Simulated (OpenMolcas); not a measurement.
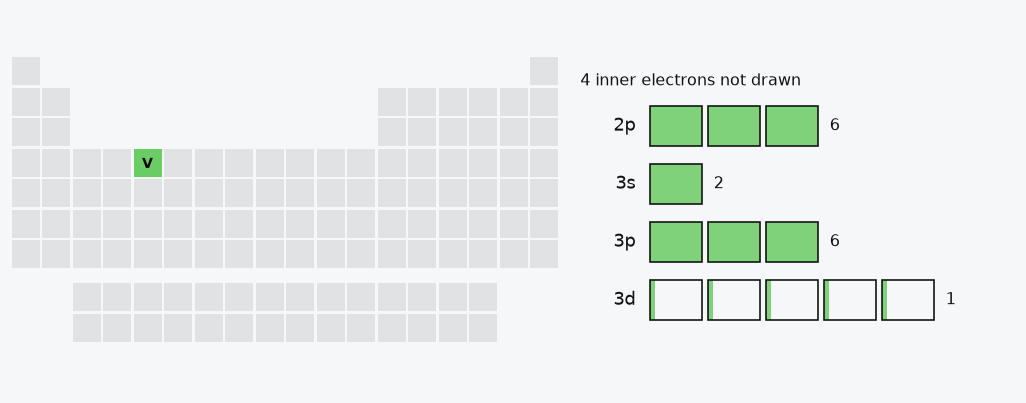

Figure 1. Left, the place of vanadium in the periodic table; right, the outer shells of the leading configuration of the lowest level: a box for each of the 2l + 1 orbitals, shaded by the share of the shell that is filled, with the electron count at the right.

Multiconfigurational calculation for V⁴⁺

- system: V⁴⁺, among 5 point charges of −2.6 e at 1.65 Å, trigonal bipyramid (D3h), axial distortion 0.86, whose field is part of the energies.
- method: state-averaged CASSCF, active space 1 electron in the shell 3d, basis ANO-RCC-VDZP, DKH2 scalar Hamiltonian, spin-orbit coupling by RASSI with atomic mean-field integrals (OpenMolcas)

The input:
```
&GATEWAY
Coord
1

V 0.0 0.0 0.0
Basis=ANO-RCC-VDZP
Group=NoSym
NoMove
AngMom=0.0 0.0 0.0
AMFI
XField
5 Angstrom 0
1.650000 0.000000 0.000000 -2.600000
-0.825000 1.428942 0.000000 -2.600000
-0.825000 -1.428942 0.000000 -2.600000
0.000000 0.000000 1.419000 -2.600000
0.000000 0.000000 -1.419000 -2.600000
&SEWARD
&RASSCF
FileOrb=start.orb
Symmetry=1
Spin=2
nActEl=1 0 0
Inactive=9
Ras2=5
CIRoot=5 5 1
SDav=5
CIMx=300
Iter=120 100
PrWF=0.3
OrbListing=Nothing
MaxOrb=0
SupSym
1
10 10 11 12 13 14 23 24 25 26 27
>>> COPY $Project.JobIph JOB001
&RASSI
NrOfJobIphs=1 5
1 2 3 4 5
IphNames
JOB001
EJob
SpinOrbit
DIPRint=1.0
SOCoupling=1000.0
Subsets=2
Property=9
'ANGMOM' 1 'ANGMOM' 2 'ANGMOM' 3 'MLTPL  1' 1 'MLTPL  1' 2 'MLTPL  1' 3
'AMFI' 1 'AMFI' 2 'AMFI' 3
SOProperty=3
'ANGMOM' 1 'ANGMOM' 2 'ANGMOM' 3
```

The file start.orb holds starting orbitals from an earlier step. A driver script formed the levels outside the program, from RASSI's spin-orbit matrix and the active-space energies, averaged over the components of each term or state.

Log (extracts):
```
--- SEWARD ---
Basis set label: V.ANO-RCC...5S4P2D1F.

      Electronic valence basis set:
      ------------------
      Associated Effective Charge  23.000000 au
      Associated Actual Charge     23.000000 au
      Nuclear Model: Point charge

      Shell  nPrim  nBasis  Cartesian Spherical Contaminant
         s      21       5        X
         p      15       4        X
         d      10       2                 X
         f       6       1                 X
                  Relativistic Douglas-Kroll-Hess integrals:
                    - DKH order of Hamiltonian: 2
                    - DKH order of Properties : 0
                  Atomic mean-field integrals
--- RASSCF ---
Wave function specifications:
      -----------------------------

      Number of closed shell electrons          18
      Number of electrons in active shells       1
      Max number of holes in RAS1 space          0
      Max nr of electrons in RAS3 space          0
      Number of inactive orbitals                9
      Number of active orbitals                  5
      Number of secondary orbitals              20
      Spin quantum number                      0.5
      State symmetry                             1
Orbital specifications:
      -----------------------

      Symmetry species                           1
                                                 a
      Frozen orbitals                            0
      Inactive orbitals                          9
      Active orbitals                            5
      RAS1 orbitals                              0
      RAS2 orbitals                              5
      RAS3 orbitals                              0
      Secondary orbitals                        20
      Deleted orbitals                           0
      Number of basis functions                 34
      Number of CSFs                             5
      Number of root(s) required                 5
      Iter CI   SX   CI       RASSCF       Energy    max ROT     max BLB   max BLB  Level Ln srch  Step   QN
          iter iter root      energy       change     param      element    value   shift minimum  type update
 Nr of preliminary CI iterations:   1
        1   1    8    0  -962.22962740    0.00E+00  -3.82E-01*   9  22 1 -6.30E-01*  0.11   0.00    SX    NO
        2   1    7    0  -962.46555706   -2.36E-01*  4.20E-02    8  21 1  8.13E-02*  0.27   0.00    SX    NO
        3   1    7    0  -962.46870150   -3.14E-03* -1.72E-02    9  19 1  9.09E-03*  0.24   0.00    SX    NO
        4   1    6    0  -962.46883501   -1.34E-04*  4.59E-03    8  21 1  3.57E-03*  0.25   0.00    SX    NO
        5   1    5    0  -962.46884468   -9.68E-06* -1.04E-03    9  22 1 -8.05E-04*  0.25   0.81    QN   YES
        6   1    5    0  -962.46884551   -8.21E-07* -3.74E-05    9  19 1  1.45E-04*  0.25   1.06    QN   YES
        7   1    4    0  -962.46884552   -9.83E-09   5.36E-06    9  19 1  1.99E-05   0.25   1.13    QN   YES
      Convergence after  7 iterations
        8   1    4    0  -962.46884552   -1.93E-10   5.36E-06    9  31 1 -1.04E-06   0.25   1.13    QN   YES
      Natural orbitals and occupation numbers for root  1
      sym 1:   1.000000   0.000000   0.000000   0.000000   0.000000
      Natural orbitals and occupation numbers for root  2
      sym 1:   0.000000   0.000000   0.000000   0.000000   1.000000
      Natural orbitals and occupation numbers for root  3
      sym 1:   0.000000   1.000000  -0.000000   0.000000   0.000000
::    RASSCF root number  1 Total energy:   -962.51039111
::    RASSCF root number  2 Total energy:   -962.51039110
::    RASSCF root number  3 Total energy:   -962.47527505
::    RASSCF root number  4 Total energy:   -962.47527505
::    RASSCF root number  5 Total energy:   -962.37289528
--- RASSI ---
SPIN-FREE ENERGIES:
  (Shifted by EMIN (a.u.) =       -962.5103911064)

 SF State       Relative EMIN(au)   Rel lowest level(eV)    D:o, cm**(-1)      L_eff

     1             0.0000000000        0.0000000000              0.0000         2.0
     2             0.0000000061        0.0000001664              0.0013         2.0
     3             0.0351160574        0.9555566006           7707.0837         2.0
     4             0.0351160584        0.9555566284           7707.0840         2.0
     5             0.1374958292        3.7414521163          30176.8464         2.0
     Dipole printing threshold changed to   1.00000000E+00

++ Dipole transition strengths (spin-free states):
   -----------------------------------------------
     for osc. strength at least  1.00000000E+00

  ( Max oscillator strength is only    6.5596388632690034E-052 )
--
Eigenvalues of complex Hamiltonian:
   -----------------------------------
  (Shifted by EMIN (a.u.) =       -962.5103911064)

 SO State       Relative EMIN(au)   Rel lowest level(eV)    D:o, cm**(-1)     J-value

     1            -0.0010975928        0.0000000000              0.0000         1.1
     2            -0.0010975928        0.0000000000              0.0000         1.1
     3             0.0010673565        0.0589112715            475.1514         1.2
     4             0.0010673565        0.0589112715            475.1514         1.2
     5             0.0345775263        0.9707694462           7829.7836         1.9
     6             0.0345775263        0.9707694462           7829.7836         1.9
     7             0.0356667140        1.0004077531           8068.8327         1.9
     8             0.0356667140        1.0004077531           8068.8327         1.9
     9             0.1375139471        3.7718121515          30421.7166         2.1
    10             0.1375139471        3.7718121515          30421.7166         2.1
Weights of the five most important spin-orbit-free states for each spin-orbit state.

 SO State  Total energy (au)           Spin-free states, spin, and weights
 -------------------------------------------------------------------------------------------------------
    1        -0.001098       1 0.5  0.4996    2 0.5  0.4996    3 0.5  0.0004    4 0.5  0.0004    5 0.5  0.0000
    2        -0.001098       1 0.5  0.4996    2 0.5  0.4996    3 0.5  0.0004    4 0.5  0.0004    5 0.5  0.0000
    3         0.001067       2 0.5  0.5000    1 0.5  0.5000    3 0.5  0.0000    4 0.5  0.0000    5 0.5  0.0000
    4         0.001067       2 0.5  0.5000    1 0.5  0.5000    3 0.5  0.0000    4 0.5  0.0000    5 0.5  0.0000
    5         0.034578       3 0.5  0.4999    4 0.5  0.4999    5 0.5  0.0002    2 0.5  0.0000    1 0.5  0.0000
    6         0.034578       3 0.5  0.4999    4 0.5  0.4999    5 0.5  0.0002    2 0.5  0.0000    1 0.5  0.0000
    7         0.035667       4 0.5  0.4996    3 0.5  0.4996    2 0.5  0.0004    1 0.5  0.0004    5 0.5  0.0000
    8         0.035667       4 0.5  0.4996    3 0.5  0.4996    2 0.5  0.0004    1 0.5  0.0004    5 0.5  0.0000
    9         0.137514       5 0.5  0.9998    4 0.5  0.0001    3 0.5  0.0001    1 0.5  0.0000    2 0.5  0.0000
   10         0.137514       5 0.5  0.9998    4 0.5  0.0001    3 0.5  0.0001    1 0.5  0.0000    2 0.5  0.0000
 -------------------------------------------------------------------------------------------------------
```

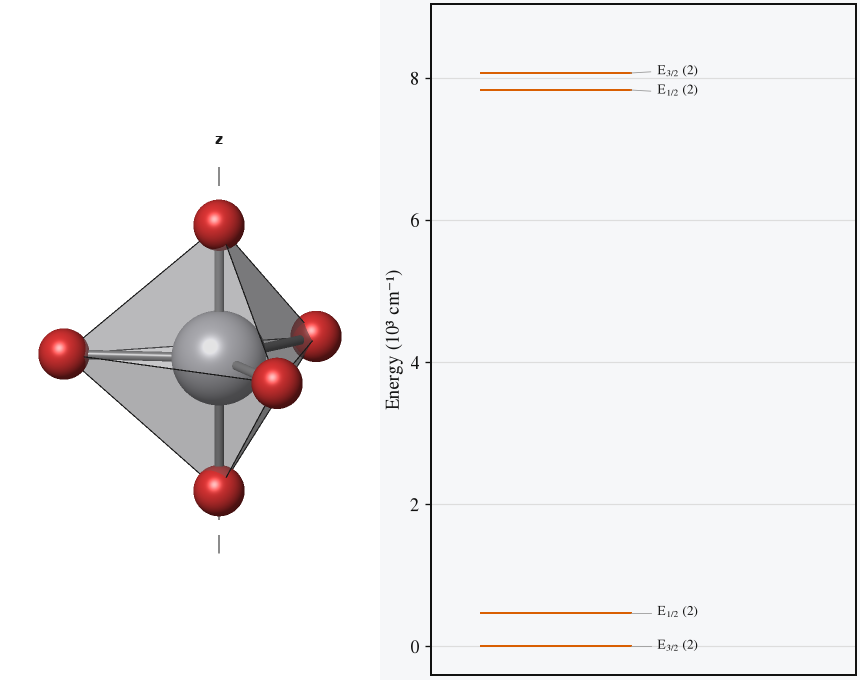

Figure 2. V⁴⁺ (3d) among 5 point charges of −2.6 e at 1.65 Å, arranged as: trigonal bipyramid (D3h), axial distortion 0.86, with its levels. Labels give the representation in O, Td, D4 or D3 as the site allows (double group for half-integer spin) where it could be assigned and, in brackets, the degeneracy; spin-free states, where drawn, share the zero of the spin-orbit levels. The ground level is E₃/₂, a Kramers doublet, 100 % from states of spin multiplicity 2. Its principal g values are 0.00, 0.00 and 2.00, easy-axis. The next level lies at 475 cm⁻¹ (E₁/₂).

Key numbers:

- outcome: converged
- energy of the lowest spin-free term: −962.51039 hartree
- energy of the lowest spin-orbit level: −962.51149 hartree
- largest spread among components of a term: 0.0 cm⁻¹
- hardware: 1 CPU thread, shared host
- wall time: 1 s

Remarks:

Limits: point charges lack covalency, field too small at true ligand charges.
